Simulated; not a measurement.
# Geometry relaxation of GaN (part 1 of 2)

GaN (F-43m, 2 atoms in the cell), computed with DFT LDA, scalar-relativistic, plane waves, PAW, no spin polarisation.

The structure derives from a Materials Project entry. It belongs to a series of runs on one base structure; here: relaxed at 12 GPa. Figures and captions count atoms from 1; the log counts them from 0 in places.

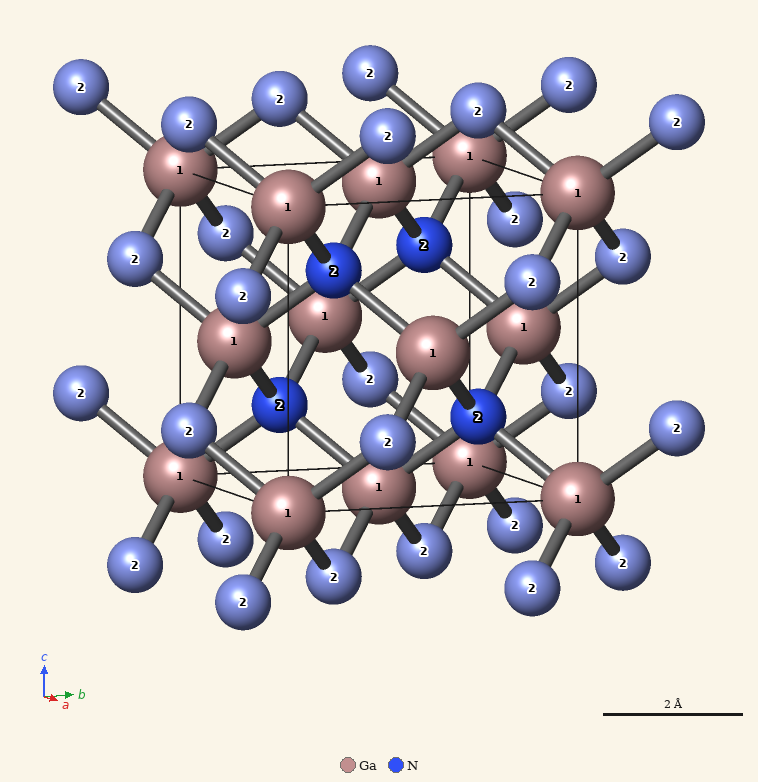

Figure 1. The input geometry (ball-and-stick view of the cell 4 times as large as that of the calculation, set on its symmetry axes, seen slightly off an axis; neighbours outside the cell are drawn fainter; atoms are numbered from 1 in the order of the input). Near neighbours in the crystal (not all of them lie inside the picture): Ga has 4 N at 1.93 Å; N has 4 Ga at 1.93 Å.

**Input file**
```yaml
crystal:
  lattice:
    - [0.0, 2.2277008293, 2.2277008293]
    - [2.2277008293, 0.0, 2.2277008293]
    - [2.2277008293, 2.2277008293, 0.0]
  atoms:
    - { symbol: Ga, position: [0.0, 0.0, 0.0] }
    - { symbol: "N", position: [0.75, 0.75, 0.75] }
basis:
  ecutwfc: 420
kpoints:
  mp_grid: { grid: [10, 10, 10] }
hamiltonian:
  xc: lda
scf:
  occupations: { method: fixed }
output:
  forces: true
  stress: true
  eigenvalues: true
relax:
  adjacent_minimum: "off"
  f_tol: 0.001
  max_steps: 60
  cell: { stress_tol: 0.02, p_target: 12.0 }
```

Hardware: 1 thread of Intel Xeon @ 2.50GHz (Skylake/Cascade Lake), 189 GiB of memory available, shared host.

Run as:
```bash
dft run input.yaml --threads 1 --pin off --max-ram 3072MiB --backend cpu --events-out ev --progress --plain --runs-dir out
```

**Output**
```
Engine: dft, x86_64-unknown-linux-gnu
Pseudopotentials: kind: paw
Pseudopotential: Ga, paw, valence charge 13, recommended cutoff 420 eV (normal), Ga.paw
Pseudopotential: N, paw, valence charge 5, recommended cutoff 420 eV (normal), N.paw
Functional definition: SPW92
  exchange = slater_x
  correlation = pw_c
Crystal: 2 atoms, lattice volume = 22.111 Å³
Basis set: ecut = 420 eV, 411 PW (Γ)
Bands: 13, of which v1, the nominal top of the filled ones, is band 9 counted from 1 (8 counted from 0)
Symmetry: 24 space group operations
Space group: F-43m (ITA 216), of the structure as read, at distance tolerance 2.8e-5 Å
k-points: 47 of 1000 (time reversal used)
Non-local potential: Ga, projectors of the file, l = 0: 2, l = 1: 2, l = 2: 3, l = 3: 1
Non-local potential: N, projectors of the file, l = 0: 2, l = 1: 2, l = 2: 1
PAW form: soft (Blöchl's): semilocal exchange-correlation on the pseudo side does not see the compensation charge
PAW frozen core: Ga, regenerated for the run's functional, and the local potential with it (the file was generated under x = pbe(κ = 0.804, μ = 0.2195149727645171), c = pbe(β = 0.06672455060314922))
PAW frozen core: N, regenerated for the run's functional, and the local potential with it (the file was generated under x = pbe(κ = 0.804, μ = 0.2195149727645171), c = pbe(β = 0.06672455060314922))
PAW one-centre angular grid: Ga, 590 points (default); XC on 64 Gauss nodes
PAW one-centre angular grid: N, 110 points (default); XC on 64 Gauss nodes
Initial density: superposition of atomic densities (neutral atoms: chi_scale 0, normalization atom), corrected by the library's trained network
Initial wavefunctions: pseudopotential atomic-orbital guess
Functional: x = slater, c = lda
SCF iter   1: F=—  HF=-4082.094004 eV  |F-HF|=—  |Δ(HF+E_count)|=         —  Δρ=1.30e-2  dr2=3.51e-2  ethr=1.77e-3  ⟨swp⟩=4.4  Hψ=2817  notcnv=0  defer=68
preconditioner: auto → none  [insulator: Δε(μ)=1.852 eV  Ē_g=18.898 eV  n_scr=8 (ndim 8)  ℏωp=33.5 eV  f_vac=0.000  ε∞_Penn≈4.1]
SCF iter   2: F=—  HF=-4082.085413 eV  |F-HF|=—  |Δ(HF+E_count)|=   8.59e-3  Δρ=6.30e-3  dr2=5.97e-3  ethr=1.95e-4  ⟨swp⟩=2.4  Hψ=1295  notcnv=0  defer=92
SCF iter   3: F=—  HF=-4082.083574 eV  |F-HF|=—  |Δ(HF+E_count)|=   1.84e-3  Δρ=1.69e-3  dr2=2.54e-4  ethr=3.32e-5  ⟨swp⟩=2.1  Hψ=845  notcnv=0  defer=92
SCF iter   4: F=—  HF=-4082.083474 eV  |F-HF|=—  |Δ(HF+E_count)|=   9.95e-5  Δρ=5.85e-4  dr2=2.39e-5  ethr=1.41e-6  ⟨swp⟩=2.9  Hψ=1099  notcnv=0  defer=92
SCF iter   5: F=—  HF=-4082.083458 eV  |F-HF|=—  |Δ(HF+E_count)|=   1.64e-5  Δρ=3.55e-5  dr2=1.36e-7  ethr=1.33e-7  ⟨swp⟩=2.1  Hψ=1008  notcnv=0
SCF iter   6: F=-4082.083458 eV  HF=-4082.083458 eV  |F-HF|=2.92e-9  |Δ(HF+E_count)|=   7.73e-9  Δρ=7.48e-6  dr2=6.04e-9  ethr=5.56e-10  ⟨swp⟩=6.0  Hψ=3065  notcnv=0
SCF 1 converged in 6 iterations: F = -4082.083458 eV  dr2 = 6.04e-9
  greatest PAW one-centre occupation: 0.996 electrons in one spin orbital (limit 2), on the Ga atom at site 0 (counted from 0), in its partial waves of l = 2
relax step   1: F+E_penalty+E_count = -4082.08345771 eV  Δ(F+E_penalty+E_count) = +0.000e0 eV  max|allowed force component| = 2.220e-16 eV/Å  Δτ_max = 0.0000 Å  P = -0.003 GPa  Ω = 22.111 Å³  (6 SCF iters, dr2 threshold 1.00e-7 eV, accepted)
Crystal: 2 atoms, lattice volume = 21.359 Å³
Initial density: handed on by an earlier stage of this run
Initial wavefunctions: those handed on with the density
iter 1 solved again at ethr=6.87e-5 eV; its pass at ethr=3.10e-3 eV (dr2=1.24e-2 eV) is discarded
SCF iter   1: F=—  HF=-4082.072740 eV  |F-HF|=—  |Δ(HF+E_count)|=         —  Δρ=7.29e-3  dr2=1.24e-2  ethr=6.87e-5  ⟨swp⟩=1.0  Hψ=3626  notcnv=0
preconditioner: auto → none  [insulator: Δε(μ)=2.238 eV  Ē_g=19.215 eV  n_scr=8 (ndim 8)  ℏωp=34.1 eV  f_vac=0.000  ε∞_Penn≈4.1]
SCF iter   2: F=—  HF=-4082.069725 eV  |F-HF|=—  |Δ(HF+E_count)|=   3.01e-3  Δρ=3.75e-3  dr2=2.37e-3  ethr=6.87e-5  ⟨swp⟩=2.4  Hψ=1029  notcnv=0  defer=92
SCF iter   3: F=—  HF=-4082.069037 eV  |F-HF|=—  |Δ(HF+E_count)|=   6.88e-4  Δρ=6.95e-4  dr2=5.93e-5  ethr=1.32e-5  ⟨swp⟩=2.1  Hψ=846  notcnv=0  defer=92
SCF iter   4: F=—  HF=-4082.069026 eV  |F-HF|=—  |Δ(HF+E_count)|=   1.05e-5  Δρ=1.98e-4  dr2=5.53e-6  ethr=3.30e-7  ⟨swp⟩=2.7  Hψ=1072  notcnv=0  defer=11
SCF iter   5: F=-4082.069023 eV  HF=-4082.069023 eV  |F-HF|=1.37e-8  |Δ(HF+E_count)|=   2.92e-6  Δρ=2.64e-5  dr2=5.21e-8  ethr=1.11e-9  ⟨swp⟩=5.0  Hψ=3462  notcnv=0
SCF 2 converged in 5 iterations: F = -4082.069023 eV  dr2 = 5.21e-8
relax step   2: F+E_penalty+E_count = -4082.06902329 eV  Δ(F+E_penalty+E_count) = +1.443e-2 eV  max|allowed force component| = 4.626e-17 eV/Å  Δτ_max = 0.0000 Å  P = +7.728 GPa  Ω = 21.359 Å³  energy of the carried Pulay correction = +3.162e-3 eV  (5 SCF iters, dr2 threshold 2.00e-7 eV, accepted)
Crystal: 2 atoms, lattice volume = 20.965 Å³
iter 1 solved again at ethr=2.08e-5 eV; its pass at ethr=3.10e-3 eV (dr2=3.75e-3 eV) is discarded
SCF iter   1: F=—  HF=-4082.047271 eV  |F-HF|=—  |Δ(HF+E_count)|=         —  Δρ=4.09e-3  dr2=3.79e-3  ethr=2.08e-5  ⟨swp⟩=1.0  Hψ=3487  notcnv=0  defer=92
preconditioner: auto → none  [insulator: Δε(μ)=2.333 eV  Ē_g=19.365 eV  n_scr=8 (ndim 8)  ℏωp=34.4 eV  f_vac=0.000  ε∞_Penn≈4.2]
SCF iter   2: F=—  HF=-4082.046327 eV  |F-HF|=—  |Δ(HF+E_count)|=   9.44e-4  Δρ=2.04e-3  dr2=6.82e-4  ethr=2.08e-5  ⟨swp⟩=2.4  Hψ=1081  notcnv=0  defer=92
SCF iter   3: F=—  HF=-4082.046128 eV  |F-HF|=—  |Δ(HF+E_count)|=   2.00e-4  Δρ=3.89e-4  dr2=1.75e-5  ethr=3.79e-6  ⟨swp⟩=2.0  Hψ=836  notcnv=0  defer=92
SCF iter   4: F=—  HF=-4082.046122 eV  |F-HF|=—  |Δ(HF+E_count)|=   5.24e-6  Δρ=1.11e-4  dr2=1.67e-6  ethr=9.71e-8  ⟨swp⟩=2.8  Hψ=1130  notcnv=0
SCF iter   5: F=-4082.046121 eV  HF=-4082.046121 eV  |F-HF|=5.29e-9  |Δ(HF+E_count)|=   8.89e-7  Δρ=1.48e-5  dr2=1.56e-8  ethr=1.11e-9  ⟨swp⟩=5.9  Hψ=3073  notcnv=0
SCF 3 converged in 5 iterations: F = -4082.046121 eV  dr2 = 1.56e-8
relax step   3: F+E_penalty+E_count = -4082.04612142 eV  Δ(F+E_penalty+E_count) = +2.290e-2 eV  max|allowed force component| = 4.626e-17 eV/Å  Δτ_max = 0.0000 Å  P = +12.355 GPa  Ω = 20.965 Å³  energy of the carried Pulay correction = +4.863e-3 eV  (5 SCF iters, dr2 threshold 2.00e-7 eV, accepted)
Crystal: 2 atoms, lattice volume = 20.994 Å³
iter 1 solved again at ethr=1.28e-7 eV; its pass at ethr=3.10e-3 eV (dr2=2.30e-5 eV) is discarded
SCF iter   1: F=—  HF=-4082.048255 eV  |F-HF|=—  |Δ(HF+E_count)|=         —  Δρ=3.18e-4  dr2=2.30e-5  ethr=1.28e-7  ⟨swp⟩=1.2  Hψ=3104  notcnv=0
preconditioner: auto → none  [insulator: Δε(μ)=2.290 eV  Ē_g=19.348 eV  n_scr=8 (ndim 8)  ℏωp=34.4 eV  f_vac=0.000  ε∞_Penn≈4.2]
SCF iter   2: F=—  HF=-4082.048249 eV  |F-HF|=—  |Δ(HF+E_count)|=   5.76e-6  Δρ=1.58e-4  dr2=4.08e-6  ethr=1.28e-7  ⟨swp⟩=2.0  Hψ=956  notcnv=0
SCF iter   3: F=-4082.048248 eV  HF=-4082.048248 eV  |F-HF|=4.42e-8  |Δ(HF+E_count)|=   1.22e-6  Δρ=2.97e-5  dr2=1.03e-7  ethr=1.11e-9  ⟨swp⟩=5.2  Hψ=3226  notcnv=0
SCF 4 converged in 3 iterations: F = -4082.048248 eV  dr2 = 1.03e-7
relax step   4: F+E_penalty+E_count = -4082.04824781 eV  Δ(F+E_penalty+E_count) = -2.126e-3 eV  max|allowed force component| = 4.279e-17 eV/Å  Δτ_max = 0.0000 Å  P = +11.992 GPa  Ω = 20.994 Å³  energy of the carried Pulay correction = +4.733e-3 eV  (3 SCF iters, dr2 threshold 2.00e-7 eV, accepted)
Initial wavefunctions: pseudopotential atomic-orbital guess (no wavefunctions were taken with the density)
iter 1 solved again at ethr=3.17e-8 eV; its pass at ethr=3.10e-3 eV (dr2=5.70e-6 eV) is discarded
SCF iter   1: F=—  HF=-4082.044368 eV  |F-HF|=—  |Δ(HF+E_count)|=         —  Δρ=3.31e-4  dr2=3.63e-6  ethr=3.17e-8  ⟨swp⟩=3.0  Hψ=4574  notcnv=0  defer=53
preconditioner: auto → none  [insulator: Δε(μ)=2.293 eV  Ē_g=19.349 eV  n_scr=8 (ndim 8)  ℏωp=34.4 eV  f_vac=0.000  ε∞_Penn≈4.2]
SCF iter   2: F=—  HF=-4082.044361 eV  |F-HF|=—  |Δ(HF+E_count)|=   6.44e-6  Δρ=1.67e-4  dr2=1.42e-6  ethr=2.02e-8  ⟨swp⟩=2.6  Hψ=1028  notcnv=0  defer=10
SCF iter   3: F=—  HF=-4082.044367 eV  |F-HF|=—  |Δ(HF+E_count)|=   5.82e-6  Δρ=7.13e-5  dr2=2.52e-7  ethr=7.89e-9  ⟨swp⟩=2.9  Hψ=1002  notcnv=0
SCF iter   4: F=—  HF=-4082.044367 eV  |F-HF|=—  |Δ(HF+E_count)|=   1.78e-8  Δρ=5.12e-6  dr2=1.43e-9  ethr=1.40e-9  ⟨swp⟩=2.4  Hψ=1034  notcnv=0
SCF iter   5: F=—  HF=-4082.044367 eV  |F-HF|=—  |Δ(HF+E_count)|=  3.98e-10  Δρ=1.66e-7  dr2=3.27e-12  ethr=7.94e-12  ⟨swp⟩=2.5  Hψ=993  notcnv=0
SCF iter   6: F=-4082.044367 eV  HF=-4082.044367 eV  |F-HF|=3.64e-12  |Δ(HF+E_count)|=  4.55e-12  Δρ=1.09e-7  dr2=1.31e-12  ethr=1.00e-12  ⟨swp⟩=5.9  Hψ=2998  notcnv=0
SCF 5 converged in 6 iterations: F = -4082.044367 eV  dr2 = 1.31e-12
relax step   5: F+E_penalty+E_count = -4082.04436721 eV  Δ(F+E_penalty+E_count) = +3.881e-3 eV  max|allowed force component| = 3.585e-17 eV/Å  Δτ_max = 0.0000 Å  P = +11.732 GPa  Ω = 20.994 Å³  stress off target by 2.68e-1 GPa  SCF on the basis re-selected at this cell (its energy is not comparable with the rows above)  (6 SCF iters)
basis re-selected at this cell: Δ(F+E_penalty+E_count) = +3.881e-3 eV, ΔP = -0.259 GPa vs the last step (what re-selecting the basis moved, of the pressure what is left beyond the Pulay correction that the steps carried, after the strain that the cell walked since its last selection, with what the two solves' SCF thresholds leave and, on support functions, any second-order correction that the steps lacked; it is no measure of the basis error at this ecutwfc). This SCF's stress stands 2.68e-1 GPa from its target on what of the cell is left free (relax.cell.stress_tol is 2.00e-2 GPa) and its largest allowed force component is 3.59e-17 eV/Å (relax.f_tol is 1.00e-3 eV/Å): not within both, so this SCF does not close the relaxation
Crystal: 2 atoms, lattice volume = 20.972 Å³
iter 1 solved again at ethr=6.89e-8 eV; its pass at ethr=3.10e-3 eV (dr2=1.24e-5 eV) is discarded
SCF iter   1: F=—  HF=-4082.042844 eV  |F-HF|=—  |Δ(HF+E_count)|=         —  Δρ=2.34e-4  dr2=1.24e-5  ethr=6.89e-8  ⟨swp⟩=1.4  Hψ=3144  notcnv=0
preconditioner: auto → none  [insulator: Δε(μ)=2.301 eV  Ē_g=19.357 eV  n_scr=8 (ndim 8)  ℏωp=34.4 eV  f_vac=0.000  ε∞_Penn≈4.2]
SCF iter   2: F=—  HF=-4082.042841 eV  |F-HF|=—  |Δ(HF+E_count)|=   3.09e-6  Δρ=1.16e-4  dr2=2.21e-6  ethr=6.88e-8  ⟨swp⟩=2.0  Hψ=968  notcnv=0
SCF iter   3: F=-4082.042840 eV  HF=-4082.042840 eV  |F-HF|=1.63e-8  |Δ(HF+E_count)|=   6.47e-7  Δρ=2.22e-5  dr2=5.59e-8  ethr=9.95e-10  ⟨swp⟩=4.7  Hψ=3095  notcnv=0
SCF 6 converged in 3 iterations: F = -4082.042840 eV  dr2 = 5.59e-8
```

Time and hardware: the LDA cell relaxation behind this (2 atoms in its input) took 47 s (wall time) on one thread of Intel Xeon at 2.5 GHz (Skylake/Cascade Lake). The machine was shared with other jobs. The program was a development build.
